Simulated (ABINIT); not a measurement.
Run report: YbS, phonon calculation (part 1 of 3)

The run: phonon calculation of YbS (Fm-3m, 2 atoms in the cell). Method and program: Kohn-Sham DFT of a periodic cell, LDA, JTH PAW LDA v2.0, spin-polarised (ABINIT 10.8.3).

The structure derives from an entry of the Crystallography Open Database.

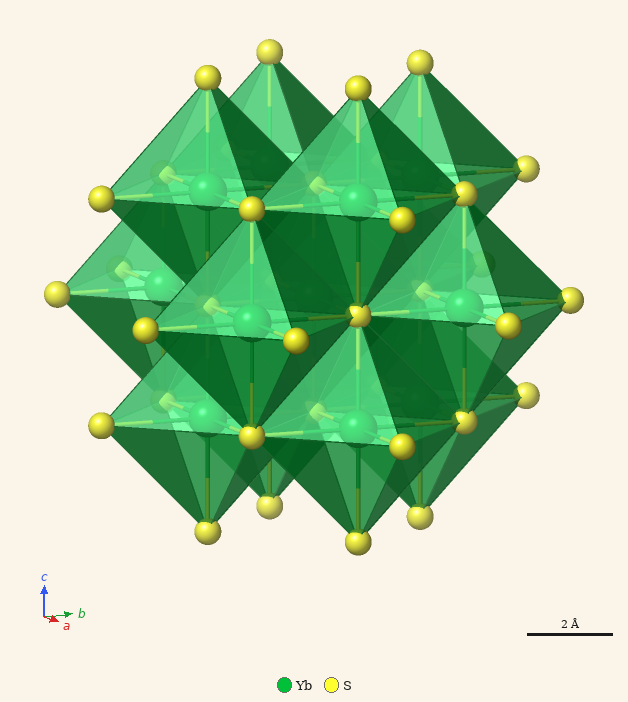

Fig. 1: The structure (polyhedral view of the cell 4 times as large as that of the calculation, set on its symmetry axes, seen slightly off an axis; polyhedra are completed across the faces of the cell). An atom can appear more than once, as a periodic image.

**The input**
```
ndtset 2

pp_dirpath "./"
pseudos "Yb.LDA_PW-JTH.xml, S.LDA_PW-JTH.xml"

acell 7.2628872192 7.2628872192 7.2628872192
rprim
     0.0000000000     0.7071067812     0.7071067812
     0.7071067812     0.0000000000     0.7071067812
     0.7071067812     0.7071067812     0.0000000000
ntypat 2
znucl 70 16
natom 2
typat 1 2
chkprim 0
chksymtnons 0
tolsym 1.0e-6
xred
            1/2            1/2            1/2
            0.0            0.0            0.0

ecut 20.0
pawecutdg 40.0
ecutsm 0.5

ngkpt 4 4 4
nshiftk 4
shiftk
     0.5000000000     0.5000000000     0.5000000000
     0.5000000000     0.0000000000     0.0000000000
     0.0000000000     0.5000000000     0.0000000000
     0.0000000000     0.0000000000     0.5000000000

ixc 7

nband 27
occopt 3
tsmear 0.05 eV

nsppol 2
spinat
     0.0000000000     0.0000000000     1.0000000000
     0.0000000000     0.0000000000     0.0000000000

nstep 80

prteig 0
prtebands 0
prtwf 0
prtden 0
prtpot 0

kptopt1 1
tolvrs1 1.0e-11
prtwf1 1
tolwfr1 1.0e-14
nbdbuf1 4
nline1 6

rfphon2 1
rfatpol2 1 2
rfdir2 1 1 1
getwfk2 1
kptopt2 2
nqpt2 1
qpt2 0.0 0.0 0.0
tolvrs2 1.0e-8
```

**File mrgddb.in**
```
merged_DDB
YbS
2
runo_DS1_DDB
runo_DS2_DDB
```

**File anaddb.abi**
```
ddb_filepath "merged_DDB"
output_file "anaddb.abo"
outdata_prefix "ana"
asr 1
chneut 0
dipdip 0
dieflag 0
enunit 0
eivec 1
nph1l 1
qph1l 0.0 0.0 0.0 1.0
```

Command:
```bash
abinit run.abi > log 2>&1
mrgddb < mrgddb.in > mrgddb.log 2>&1
anaddb anaddb.abi > anaddb.log 2>&1
```

**Output**
```
.Version 10.8.3 of ABINIT
 DATASET    1 : space group Fm -3 m (#225); Bravais cF (face-center cubic)
================================================================================
 Values of the parameters that define the memory need for DATASET  1.
     intxc =       0    ionmov =       0      iscf =      17    lmnmax =      32
     lnmax =       8     mgfft =      30  mpssoang =       4    mqgrid =    3001
     natom =       2  nloc_mem =       2    nspden =       2   nspinor =       1
    nsppol =       2      nsym =      48    n1xccc =       1    ntypat =       2
    occopt =       3   xclevel =       1
       mpw =        1173          nfft =       27000          nkpt =          10
 PAW method is used; the additional fine FFT grid is defined by:
   mgfftf=        45    nfftf =     91125
================================================================================
================================================================================

 DATASET    2 : space group Fm -3 m (#225); Bravais cF (face-center cubic)
================================================================================
 Values of the parameters that define the memory need for DATASET  2 (RF).
     intxc =       0      iscf =       7    lmnmax =      32     lnmax =       8
     mgfft =      30  mpssoang =       4    mqgrid =    3001     natom =       2
  nloc_mem =       2    nspden =       2   nspinor =       1    nsppol =       2
      nsym =      48    n1xccc =       1    ntypat =       2    occopt =       3
   xclevel =       1
      nfft =       27000          nkpt =         128
================================================================================
================================================================================

--------------------------------------------------------------------------------
------------- Echo of variables that govern the present computation ------------
--------------------------------------------------------------------------------
 -outvars: echo values of preprocessed input variables --------
            acell      7.2628872192E+00  7.2628872192E+00  7.2628872192E+00 Bohr
              amu      1.73040000E+02  3.20660000E+01
          chkprim           0
      chksymtnons           0
             ecut      2.00000000E+01 Hartree
           ecutsm      5.00000000E-01 Hartree
           getwfk1          0
           getwfk2          1
             iscf1         17
             iscf2          7
              ixc           7
           jdtset        1    2
                       outvar_i_n : Printing only first  50 k-points.
           kptopt1          1
           kptopt2          2
         kptrlatt        4   -4    4     -4    4    4     -4   -4    4
          kptrlen      4.10850944E+01
            natom           2
            nband1         27
            nband2         27
           nbdbuf1          4
           nbdbuf2          2
           ndtset           2
            ngfft          30      30      30
          ngfftdg          45      45      45
             nkpt1         10
             nkpt2        128
            nline1          6
            nline2          4
             nqpt1          0
             nqpt2          1
           nspden           2
           nsppol           2
            nstep          80
             nsym          48
           ntypat           2
                       prtocc : prtvol=0, do not print more k-points.
                       1.000000  1.000000  1.000000  1.000000  1.000000  1.000000
                       1.000000  1.000000  1.000000  1.000000  1.000000  1.000000
                       1.000000  1.000000  1.000000  0.000000  0.000000  0.000000
                       0.000000  0.000000  0.000000  0.000000  0.000000  0.000000
                       0.000000  0.000000  0.000000
                       1.000000  1.000000  1.000000  1.000000  1.000000  1.000000
                       1.000000  1.000000  1.000000  1.000000  1.000000  1.000000
                       1.000000  1.000000  1.000000  0.000000  0.000000  0.000000
                       0.000000  0.000000  0.000000  0.000000  0.000000  0.000000
                       0.000000  0.000000  0.000000
                       1.000000  1.000000  1.000000  1.000000  1.000000  1.000000
                       1.000000  1.000000  1.000000  1.000000  1.000000  1.000000
                       1.000000  1.000000  1.000000  0.000000  0.000000  0.000000
                       0.000000  0.000000  0.000000  0.000000  0.000000  0.000000
                       0.000000  0.000000  0.000000
                       1.000000  1.000000  1.000000  1.000000  1.000000  1.000000
                       1.000000  1.000000  1.000000  1.000000  1.000000  1.000000
                       1.000000  1.000000  1.000000  0.000000  0.000000  0.000000
                       0.000000  0.000000  0.000000  0.000000  0.000000  0.000000
                       0.000000  0.000000  0.000000
                       1.000000  1.000000  1.000000  1.000000  1.000000  1.000000
                       1.000000  1.000000  1.000000  1.000000  1.000000  1.000000
                       1.000000  1.000000  1.000000  0.000000  0.000000  0.000000
                       0.000000  0.000000  0.000000  0.000000  0.000000  0.000000
                       0.000000  0.000000  0.000000
                       1.000000  1.000000  1.000000  1.000000  1.000000  1.000000
                       1.000000  1.000000  1.000000  1.000000  1.000000  1.000000
                       1.000000  1.000000  1.000000  0.000000  0.000000  0.000000
                       0.000000  0.000000  0.000000  0.000000  0.000000  0.000000
                       0.000000  0.000000  0.000000
                       1.000000  1.000000  1.000000  1.000000  1.000000  1.000000
                       1.000000  1.000000  1.000000  1.000000  1.000000  1.000000
                       1.000000  1.000000  1.000000  0.000000  0.000000  0.000000
                       0.000000  0.000000  0.000000  0.000000  0.000000  0.000000
                       0.000000  0.000000  0.000000
                       1.000000  1.000000  1.000000  1.000000  1.000000  1.000000
                       1.000000  1.000000  1.000000  1.000000  1.000000  1.000000
                       1.000000  1.000000  1.000000  0.000000  0.000000  0.000000
                       0.000000  0.000000  0.000000  0.000000  0.000000  0.000000
                       0.000000  0.000000  0.000000
                       1.000000  1.000000  1.000000  1.000000  1.000000  1.000000
                       1.000000  1.000000  1.000000  1.000000  1.000000  1.000000
                       1.000000  1.000000  1.000000  0.000000  0.000000  0.000000
                       0.000000  0.000000  0.000000  0.000000  0.000000  0.000000
                       0.000000  0.000000  0.000000
                       1.000000  1.000000  1.000000  1.000000  1.000000  1.000000
                       1.000000  1.000000  1.000000  1.000000  1.000000  1.000000
                       1.000000  1.000000  1.000000  0.000000  0.000000  0.000000
                       0.000000  0.000000  0.000000  0.000000  0.000000  0.000000
                       0.000000  0.000000  0.000000
                       1.000000  1.000000  1.000000  1.000000  1.000000  1.000000
                       1.000000  1.000000  1.000000  1.000000  1.000000  1.000000
                       1.000000  1.000000  1.000000  0.000000  0.000000  0.000000
                       0.000000  0.000000  0.000000  0.000000  0.000000  0.000000
                       0.000000  0.000000  0.000000
                       1.000000  1.000000  1.000000  1.000000  1.000000  1.000000
                       1.000000  1.000000  1.000000  1.000000  1.000000  1.000000
                       1.000000  1.000000  1.000000  0.000000  0.000000  0.000000
                       0.000000  0.000000  0.000000  0.000000  0.000000  0.000000
                       0.000000  0.000000  0.000000
                       1.000000  1.000000  1.000000  1.000000  1.000000  1.000000
                       1.000000  1.000000  1.000000  1.000000  1.000000  1.000000
                       1.000000  1.000000  1.000000  0.000000  0.000000  0.000000
                       0.000000  0.000000  0.000000  0.000000  0.000000  0.000000
                       0.000000  0.000000  0.000000
                       1.000000  1.000000  1.000000  1.000000  1.000000  1.000000
                       1.000000  1.000000  1.000000  1.000000  1.000000  1.000000
                       1.000000  1.000000  1.000000  0.000000  0.000000  0.000000
                       0.000000  0.000000  0.000000  0.000000  0.000000  0.000000
                       0.000000  0.000000  0.000000
                       1.000000  1.000000  1.000000  1.000000  1.000000  1.000000
                       1.000000  1.000000  1.000000  1.000000  1.000000  1.000000
                       1.000000  1.000000  1.000000  0.000000  0.000000  0.000000
                       0.000000  0.000000  0.000000  0.000000  0.000000  0.000000
                       0.000000  0.000000  0.000000
                       1.000000  1.000000  1.000000  1.000000  1.000000  1.000000
                       1.000000  1.000000  1.000000  1.000000  1.000000  1.000000
                       1.000000  1.000000  1.000000  0.000000  0.000000  0.000000
                       0.000000  0.000000  0.000000  0.000000  0.000000  0.000000
                       0.000000  0.000000  0.000000
                       1.000000  1.000000  1.000000  1.000000  1.000000  1.000000
                       1.000000  1.000000  1.000000  1.000000  1.000000  1.000000
                       1.000000  1.000000  1.000000  0.000000  0.000000  0.000000
                       0.000000  0.000000  0.000000  0.000000  0.000000  0.000000
                       0.000000  0.000000  0.000000
                       1.000000  1.000000  1.000000  1.000000  1.000000  1.000000
                       1.000000  1.000000  1.000000  1.000000  1.000000  1.000000
                       1.000000  1.000000  1.000000  0.000000  0.000000  0.000000
                       0.000000  0.000000  0.000000  0.000000  0.000000  0.000000
                       0.000000  0.000000  0.000000
                       1.000000  1.000000  1.000000  1.000000  1.000000  1.000000
                       1.000000  1.000000  1.000000  1.000000  1.000000  1.000000
                       1.000000  1.000000  1.000000  0.000000  0.000000  0.000000
                       0.000000  0.000000  0.000000  0.000000  0.000000  0.000000
                       0.000000  0.000000  0.000000
                       1.000000  1.000000  1.000000  1.000000  1.000000  1.000000
                       1.000000  1.000000  1.000000  1.000000  1.000000  1.000000
                       1.000000  1.000000  1.000000  0.000000  0.000000  0.000000
                       0.000000  0.000000  0.000000  0.000000  0.000000  0.000000
                       0.000000  0.000000  0.000000
                       1.000000  1.000000  1.000000  1.000000  1.000000  1.000000
                       1.000000  1.000000  1.000000  1.000000  1.000000  1.000000
                       1.000000  1.000000  1.000000  0.000000  0.000000  0.000000
                       0.000000  0.000000  0.000000  0.000000  0.000000  0.000000
                       0.000000  0.000000  0.000000
                       1.000000  1.000000  1.000000  1.000000  1.000000  1.000000
                       1.000000  1.000000  1.000000  1.000000  1.000000  1.000000
                       1.000000  1.000000  1.000000  0.000000  0.000000  0.000000
                       0.000000  0.000000  0.000000  0.000000  0.000000  0.000000
                       0.000000  0.000000  0.000000
                       1.000000  1.000000  1.000000  1.000000  1.000000  1.000000
                       1.000000  1.000000  1.000000  1.000000  1.000000  1.000000
                       1.000000  1.000000  1.000000  0.000000  0.000000  0.000000
                       0.000000  0.000000  0.000000  0.000000  0.000000  0.000000
                       0.000000  0.000000  0.000000
                       1.000000  1.000000  1.000000  1.000000  1.000000  1.000000
                       1.000000  1.000000  1.000000  1.000000  1.000000  1.000000
                       1.000000  1.000000  1.000000  0.000000  0.000000  0.000000
                       0.000000  0.000000  0.000000  0.000000  0.000000  0.000000
                       0.000000  0.000000  0.000000
                       1.000000  1.000000  1.000000  1.000000  1.000000  1.000000
                       1.000000  1.000000  1.000000  1.000000  1.000000  1.000000
                       1.000000  1.000000  1.000000  0.000000  0.000000  0.000000
                       0.000000  0.000000  0.000000  0.000000  0.000000  0.000000
                       0.000000  0.000000  0.000000
                       1.000000  1.000000  1.000000  1.000000  1.000000  1.000000
                       1.000000  1.000000  1.000000  1.000000  1.000000  1.000000
                       1.000000  1.000000  1.000000  0.000000  0.000000  0.000000
                       0.000000  0.000000  0.000000  0.000000  0.000000  0.000000
                       0.000000  0.000000  0.000000
                       1.000000  1.000000  1.000000  1.000000  1.000000  1.000000
                       1.000000  1.000000  1.000000  1.000000  1.000000  1.000000
                       1.000000  1.000000  1.000000  0.000000  0.000000  0.000000
                       0.000000  0.000000  0.000000  0.000000  0.000000  0.000000
                       0.000000  0.000000  0.000000
                       1.000000  1.000000  1.000000  1.000000  1.000000  1.000000
                       1.000000  1.000000  1.000000  1.000000  1.000000  1.000000
                       1.000000  1.000000  1.000000  0.000000  0.000000  0.000000
                       0.000000  0.000000  0.000000  0.000000  0.000000  0.000000
                       0.000000  0.000000  0.000000
                       1.000000  1.000000  1.000000  1.000000  1.000000  1.000000
                       1.000000  1.000000  1.000000  1.000000  1.000000  1.000000
                       1.000000  1.000000  1.000000  0.000000  0.000000  0.000000
                       0.000000  0.000000  0.000000  0.000000  0.000000  0.000000
                       0.000000  0.000000  0.000000
                       1.000000  1.000000  1.000000  1.000000  1.000000  1.000000
                       1.000000  1.000000  1.000000  1.000000  1.000000  1.000000
                       1.000000  1.000000  1.000000  0.000000  0.000000  0.000000
                       0.000000  0.000000  0.000000  0.000000  0.000000  0.000000
                       0.000000  0.000000  0.000000
                       1.000000  1.000000  1.000000  1.000000  1.000000  1.000000
                       1.000000  1.000000  1.000000  1.000000  1.000000  1.000000
                       1.000000  1.000000  1.000000  0.000000  0.000000  0.000000
                       0.000000  0.000000  0.000000  0.000000  0.000000  0.000000
                       0.000000  0.000000  0.000000
                       1.000000  1.000000  1.000000  1.000000  1.000000  1.000000
                       1.000000  1.000000  1.000000  1.000000  1.000000  1.000000
                       1.000000  1.000000  1.000000  0.000000  0.000000  0.000000
                       0.000000  0.000000  0.000000  0.000000  0.000000  0.000000
                       0.000000  0.000000  0.000000
                       1.000000  1.000000  1.000000  1.000000  1.000000  1.000000
                       1.000000  1.000000  1.000000  1.000000  1.000000  1.000000
                       1.000000  1.000000  1.000000  0.000000  0.000000  0.000000
```

The LDA phonon run behind this needed 5.4 min of wall time on one thread of Arm Neoverse V2. The host was shared with other jobs, which can slow a run.
